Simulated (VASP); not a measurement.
## Gap of BiClO, level by level

Wanted: bands and gap of BiClO from one functional after another. The levels: LDA, PBEsol, r2SCAN, TB-mBJ, AM05, HSE06, r2SCANh, B3LYP, PBEsol + SOC and TB-mBJ + SOC. LASPH is on for some levels and off for others; the table marks which. The start is a cell from a database of measured crystal structures.

Calculated with VASP 6.6.1; LDA; plane waves and PAW (Bi_d, Cl, O), in the first sound run; inputs show where later runs differ.

### 1. Set-up

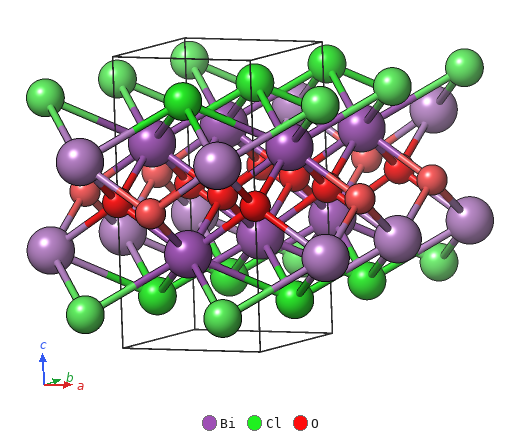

Start, viewed slightly off an axis; bismuth purple, chlorine green, oxygen red. 1×2×1 cells are drawn. Some periodic images of atoms are drawn too.

As a file:

```xyz
6
Lattice="3.8855 0.0000 0.0000 0.0000 3.8855 0.0000 0.0000 0.0000 7.3489" Properties=species:S:1:pos:R:3 pbc="T T T"
Bi    1.9428    0.0000    2.4181
Bi    0.0000    1.9428    4.9308
Cl    0.0000    1.9428    1.0818
Cl    1.9428    0.0000    6.2671
O     0.0000    0.0000    3.6745
O     1.9428    1.9428    3.6745
```

### 2. Bands with LDA, k 4×4×2

Levels along the symmetry lines show where the bands peak and cross; KPOINTS_OPT computes them in the converged potential. LDA, the lowest rung, knows the local density alone.

Contents of INCAR:

```
SYSTEM = BiClO
PREC = Accurate
ENCUT = 520
EDIFF = 1E-06
NELM = 100
ISMEAR = 0
SIGMA = 0.02
LREAL = .FALSE.
ALGO = Normal
GGA = CA
NBANDS = 44
LORBIT = 11
LWAVE = .FALSE.
LCHARG = .FALSE.
KPAR = 4
NCORE = 2
```

Contents of POSCAR:

```
BiClO
1.0
    3.8855100000      0.0000000000      0.0000000000
    0.0000000000      3.8855100000      0.0000000000
    0.0000000000      0.0000000000      7.3489000000
Bi Cl O
2 2 2
Direct
    0.5000000000      0.0000000000      0.3290400000
    0.0000000000      0.5000000000      0.6709600000
    0.0000000000      0.5000000000      0.1472000000
    0.5000000000      0.0000000000      0.8528000000
    0.0000000000      0.0000000000      0.5000000000
    0.5000000000      0.5000000000      0.5000000000
```

Contents of KPOINTS:

```
Automatic mesh
0
Gamma
4 4 2
0 0 0
```

Contents of KPOINTS_OPT:

```
Line mode
16
Line-mode
Reciprocal
  0.00000000   0.00000000   0.00000000 GAMMA
  0.00000000   0.50000000   0.00000000 X

  0.00000000   0.50000000   0.00000000 X
  0.50000000   0.50000000   0.00000000 M

  0.50000000   0.50000000   0.00000000 M
  0.00000000   0.00000000   0.00000000 GAMMA

  0.00000000   0.00000000   0.00000000 GAMMA
  0.00000000   0.00000000   0.50000000 Z

  0.00000000   0.00000000   0.50000000 Z
  0.00000000   0.50000000   0.50000000 R

  0.00000000   0.50000000   0.50000000 R
  0.50000000   0.50000000   0.50000000 A

  0.50000000   0.50000000   0.50000000 A
  0.00000000   0.00000000   0.50000000 Z

  0.00000000   0.50000000   0.00000000 X
  0.00000000   0.50000000   0.50000000 R

  0.50000000   0.50000000   0.00000000 M
  0.50000000   0.50000000   0.50000000 A
```

The projector-augmented-wave data sets are Bi_d, Cl and O (PBE family, release 64).

Started as:

```sh
> mpirun -np 8 vasp_std
```

Numbers of over 12 decimals in the logs are rounded to 6 here.

Log:

```text
[banner, memory and clock lines left out]
running    8 mpi-ranks, on    1 nodes
 distrk:  each k-point on    2 cores,    4 groups
 distr:  one band on    2 cores,    1 groups

 POSCAR found type information on POSCAR BiClO
 POSCAR found :  3 types and       6 ions
|                                                                             |
|               ----> ADVICE to this user running VASP <----                  |
|                                                                             |
|     You enforced a specific xc type in the INCAR file but a different       |
|     [... a line on the potential file left out ...]
|     I HOPE YOU KNOW WHAT YOU ARE DOING!                                     |
|                                                                             |

 LDA part: xc-table for (Slater(with rela. corr.)+CA(PZ))
 , standard interpolation
 POSCAR, INCAR and KPOINTS ok, starting setup
 FFT: planning ... GRIDC
 FFT: planning ... GRID_SOFT
 FFT: planning ... GRID
 WAVECAR not read
 entering main loop
       N       E                     dE             d eps       ncg     rms          rms(c)
DAV:   1     0.660047534472E+03    0.66005E+03   -0.26810E+04  1056   0.146E+03
DAV:   2     0.629513072557E+02   -0.59710E+03   -0.56058E+03  1080   0.424E+02
DAV:   3    -0.322777649596E+02   -0.95229E+02   -0.91917E+02  1240   0.168E+02
DAV:   4    -0.371194357638E+02   -0.48417E+01   -0.48112E+01  1260   0.395E+01
DAV:   5    -0.372959935152E+02   -0.17656E+00   -0.17650E+00  1512   0.769E+00    0.118E+01
DAV:   6    -0.334030795655E+02    0.38929E+01   -0.11032E+01  1552   0.346E+01    0.530E+00
DAV:   7    -0.332282961772E+02    0.17478E+00   -0.27412E+00  1212   0.757E+00    0.295E+00
DAV:   8    -0.331913518833E+02    0.36944E-01   -0.44576E-01  1240   0.294E+00    0.112E+00
DAV:   9    -0.331800202127E+02    0.11332E-01   -0.29230E-02  1652   0.121E+00    0.394E-01
DAV:  10    -0.331794525281E+02    0.56768E-03   -0.95798E-03  1340   0.650E-01    0.100E-01
DAV:  11    -0.331794399846E+02    0.12543E-04   -0.53987E-04  1284   0.128E-01    0.376E-02
DAV:  12    -0.331794369789E+02    0.30057E-05   -0.89927E-05  1348   0.721E-02    0.608E-03
DAV:  13    -0.331794372300E+02   -0.25110E-06   -0.16263E-05  1352   0.224E-02    0.568E-03
DAV:  14    -0.331794369766E+02    0.25341E-06   -0.22746E-06   824   0.898E-03
   1 F= -.33179437E+02 E0= -.33179437E+02  d E =-.169027E-38
 Start KPOINTS_OPT (optional k-point list driver)
k-point batch [1-12\144]
       N       E                     dE             ncg
DAV:   1     0.364352426781E+04   -0.25173E+04     1056
DAV:   2    -0.334028024255E+04   -0.69838E+04     1056
DAV:   3    -0.448116968611E+04   -0.11409E+04     1216
DAV:   4    -0.454212664542E+04   -0.60957E+02     1280
DAV:   5    -0.454413834016E+04   -0.20117E+01     1384
DAV:   6    -0.454419438358E+04   -0.56043E-01     1368
DAV:   7    -0.454419784022E+04   -0.34566E-02     1552
DAV:   8    -0.454419785752E+04   -0.17297E-04     1332
DAV:   9    -0.454419785778E+04   -0.26248E-06      824
[...]
k-point batch [133-144\144]
       N       E                     dE             ncg
DAV:   1     0.338362597693E+04   -0.21281E+05     1064
DAV:   2    -0.354287284551E+04   -0.69265E+04     1072
DAV:   3    -0.462106985498E+04   -0.10782E+04     1260
DAV:   4    -0.467217744111E+04   -0.51108E+02     1276
DAV:   5    -0.467398879196E+04   -0.18114E+01     1568
DAV:   6    -0.467401643147E+04   -0.27640E-01     1380
DAV:   7    -0.467401708735E+04   -0.65588E-03     1576
DAV:   8    -0.467401709811E+04   -0.10765E-04     1364
DAV:   9    -0.467401709831E+04   -0.19161E-06      888
```

Run time: 44 s. Hardware: 8 MPI ranks of Intel Xeon 6975P-C (Granite Rapids), shared host; peak memory 1.5 GiB; 5.7 min of CPU time.

The logs omit lines about the potential files and the build; timing stands in the text.

Parts of OUTCAR (step 2):

```text
ion  position               nearest neighbor table
   1  0.500  0.000  0.329-   5 2.31   6 2.31   6 2.31   5 2.31   3 3.06   3 3.06   3 3.06   3 3.06
                             2 3.72   2 3.72   2 3.72   2 3.72
   2  0.000  0.500  0.671-   5 2.31   6 2.31   5 2.31   6 2.31   4 3.06   4 3.06   4 3.06   4 3.06
                             1 3.72   1 3.72   1 3.72   1 3.72
   3  0.000  0.500  0.147-   1 3.06   1 3.06   1 3.06   1 3.06
   4  0.500  0.000  0.853-   2 3.06   2 3.06   2 3.06   2 3.06
   5  0.000  0.000  0.500-   1 2.31   2 2.31   2 2.31   1 2.31
   6  0.500  0.500  0.500-   1 2.31   2 2.31   1 2.31   2 2.31

  LATTYP: Found a simple tetragonal cell.
 ALAT       =     3.8855100000
 C/A-ratio  =     1.8913604649

 Subroutine GETGRP returns: Found 16 space group operations
 (whereof  8 operations were pure point group operations)

The static configuration has the point symmetry D_2d.
 The point group associated with its full space group is D_4h.

 Found     12 irreducible k-points:

   k-points           NKPTS =     12   k-points in BZ     NKDIM =     12   number of bands    NBANDS=     44

   dimension x,y,z NGX =    30 NGY =   30 NGZ =   56
   dimension x,y,z NGXF=    60 NGYF=   60 NGZF=  112

   ENCUT  =  520.0 eV  38.22 Ry    6.18 a.u.   7.22  7.22 13.66*2*pi/ulx,y,z

   NELECT =      56.0000    total number of electrons

 k-points in reciprocal lattice and weights: Automatic mesh
   0.00000000  0.00000000  0.00000000       0.031
   0.25000000  0.00000000  0.00000000       0.125
   0.50000000  0.00000000  0.00000000       0.062
   0.25000000  0.25000000  0.00000000       0.125
   0.50000000  0.25000000  0.00000000       0.125
   0.50000000  0.50000000  0.00000000       0.031
   0.00000000  0.00000000  0.50000000       0.031
   0.25000000  0.00000000  0.50000000       0.125
   0.50000000  0.00000000  0.50000000       0.062
   0.25000000  0.25000000  0.50000000       0.125
   0.50000000  0.25000000  0.50000000       0.125
   0.50000000  0.50000000  0.50000000       0.031

 average (electrostatic) potential at core
       1-104.9930       2-104.9930       3 -89.1534       4 -89.1534       5 -69.0980
       6 -69.0980

 E-fermi :   4.6270

 k-point     1 :       0.0000    0.0000    0.0000
  band No.  band energies     occupation
    ...
     24       3.0718      2.00000
     25       3.4609      2.00000
     26       3.4609      2.00000
     27       3.5216      2.00000
     28       3.7252      2.00000
     29       7.5068      0.00000
     30       8.1829      0.00000
     31       9.7462      0.00000
     32       9.7462      0.00000
     33      11.6340      0.00000
    ...

 k-point     2 :       0.2500    0.0000    0.0000
  band No.  band energies     occupation
    ...
     24       3.2299      2.00000
     25       3.4896      2.00000
     26       3.9948      2.00000
     27       4.1241      2.00000
     28       4.2369      2.00000
     29       8.7271      0.00000
     30       9.0838      0.00000
     31       9.2647      0.00000
     32       9.4455      0.00000
     33      10.1190      0.00000
    ...

 k-point     3 :       0.5000    0.0000    0.0000
  band No.  band energies     occupation
    ...
     24       3.5030      2.00000
     25       3.6037      2.00000
     26       3.6037      2.00000
     27       4.4353      2.00000
     28       4.4353      2.00000
     29       9.0161      0.00000
     30       9.0161      0.00000
     31       9.6411      0.00000
     32       9.6411      0.00000
     33      10.2829      0.00000
    ...

  Total       -1.9968726     -1.9968726     -1.6482571      0.0000000     -0.0000000      0.0000000
  in kB      -28.8364993    -28.8364993    -23.8022015      0.0000000     -0.0000000      0.0000000
  external PRESSURE =     -27.1584001 kB  Pullay stress =       0.0000000 kB

  energy-cutoff  :      520.00
  volume of cell :      110.95
      direct lattice vectors                 reciprocal lattice vectors
     3.885510000  0.000000000  0.000000000     0.257366472  0.000000000  0.000000000
     0.000000000  3.885510000  0.000000000     0.000000000  0.257366472  0.000000000
     0.000000000  0.000000000  7.348900000     0.000000000  0.000000000  0.136074787

 POSITION                                       TOTAL-FORCE (eV/Angst)
 -----------------------------------------------------------------------------------
      1.94276      0.00000      2.41808         0.000000      0.000000      0.001649
      0.00000      1.94276      4.93082         0.000000      0.000000     -0.001649
      0.00000      1.94276      1.08176         0.000000      0.000000      0.106211
      1.94276      0.00000      6.26714         0.000000      0.000000     -0.106211
      0.00000      0.00000      3.67445        -0.000000      0.000000      0.000000
      1.94276      1.94276      3.67445         0.000000      0.000000      0.000000
 -----------------------------------------------------------------------------------
    total drift:                                0.000000      0.000000      0.000000

  FREE ENERGIE OF THE ION-ELECTRON SYSTEM (eV)
  ---------------------------------------------------
  free  energy   TOTEN  =       -33.1794369766 eV

  energy  without entropy=      -33.1794369766  energy(sigma->0) =      -33.17943698

 total charge
# of ion       s       p       d       tot
------------------------------------------
    1        1.644   0.853  10.021  12.518
    2        1.644   0.853  10.021  12.518
    3        1.587   3.461   0.000   5.048
    4        1.587   3.461   0.000   5.048
    5        1.564   3.397   0.000   4.961
    6        1.564   3.397   0.000   4.961
--------------------------------------------------
tot          9.589  15.421  20.043  45.053

[... 3 further parts left out ...]
```

Spin-orbit coupling is off here; with elements this heavy it splits and shifts levels by tenths of an eV or more. The PAW data sets were made with PBE, though LDA sets exist; this is a small mismatch. At this level the cell is under a tension of 2.7 GPa, so at these settings it is away from equilibrium.

This step gave:

```yaml
scf_cycles: 14
electrons: 56
bands: 44
irreducible_k_points: 12
symmetry_operations: 16
free_energy_toten: -33.18 eV
fermi_energy: 4.627 eV
pressure: -2.716 GPa
metallic: no
least_gap_on_mesh_and_path: 2.476 eV
least_direct_gap_on_mesh_and_path: 2.851 eV
valence_top_at_k: 0, 0.4, 0.5
conduction_bottom_at_k: 0, 0, 0.5
least_direct_gap_at_k: 0, 0, 0.5
```

Electronic bands along the path, in eV, zero at the valence-band top; v1 is the highest filled band, c1 the lowest empty one:

```tsv
point	v4	v3	v2	v1	c1	c2	c3	c4
Γ	-1.07	-1.07	-1.01	-0.81	2.98	3.65	5.22	5.22
X	-0.93	-0.93	-0.09	-0.09	4.49	4.49	5.11	5.11
M	-0.72	-0.72	-0.70	-0.70	4.01	4.01	5.72	5.72
Γ	-1.07	-1.07	-1.01	-0.81	2.98	3.65	5.22	5.22
Z	-0.78	-0.78	-0.41	-0.38	2.48	2.81	5.23	5.23
R	-0.72	-0.72	-0.09	-0.09	4.28	4.28	5.20	5.20
A	-1.42	-1.42	-0.70	-0.70	4.43	4.43	5.95	5.95
Z	-0.78	-0.78	-0.41	-0.38	2.48	2.81	5.23	5.23
jump to X	-0.93	-0.93	-0.09	-0.09	4.49	4.49	5.11	5.11
R	-0.72	-0.72	-0.09	-0.09	4.28	4.28	5.20	5.20
jump to M	-0.72	-0.72	-0.70	-0.70	4.01	4.01	5.72	5.72
A	-1.42	-1.42	-0.70	-0.70	4.43	4.43	5.95	5.95
```

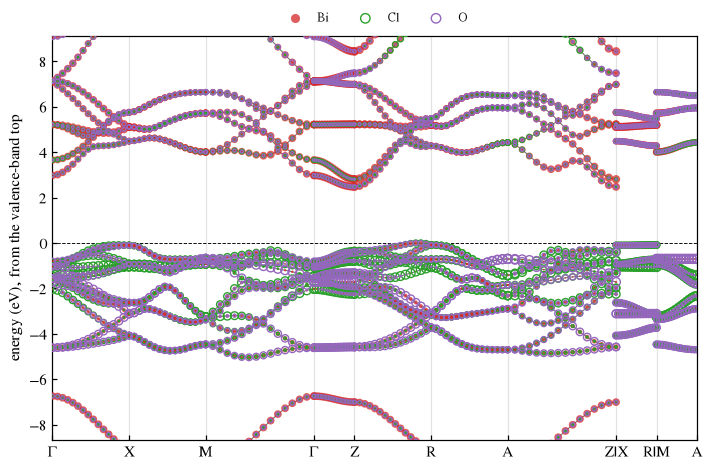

Electronic bands along the path; dots are coloured as in the legend, and their area grows with the weight.

Force by atom:

```tsv
atom	x (eV/Å)	y (eV/Å)	z (eV/Å)	size
Bi1	0.000	0.000	0.002	0.002
Bi2	0.000	0.000	-0.002	0.002
Cl3	0.000	0.000	0.106	0.106
Cl4	0.000	0.000	-0.106	0.106
O5	0.000	0.000	0.000	0.000
O6	0.000	0.000	0.000	0.000
```

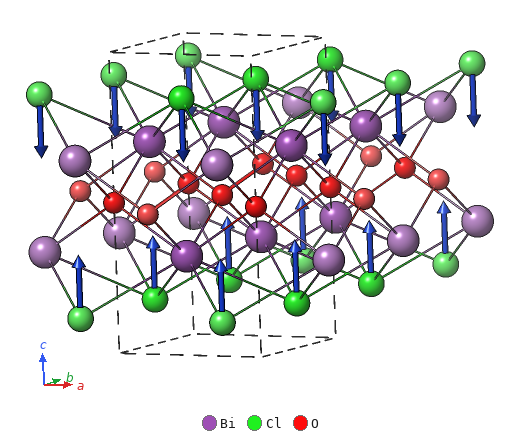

Force as arrows, the longest 0.106 eV/Å. 1×2×1 cells are drawn. Some periodic images of atoms are drawn too.

The gap is 2.48 eV, indirect.

(Part 1 of 5 ends here.)

[Lines on the potential files, build, host, timing and source positions are cut from VASP's logs without a mark.]

[Logs are printed without paths, hosts, clocks, repeated set-up lines and the standing remarks that a program may print on its own settings, such as how far it seeks lower states.]

[Hosts, paths, dates, database ids (printed as entryN), source tags and the programs' standing remarks are cut or masked in the printed files.]

[A measured line is paired with the nearest computed mode of its activity, which favours agreement.]

[In band tables of VASP the shares of atoms and orbitals are scaled to a sum of 1 inside the atoms' spheres.]
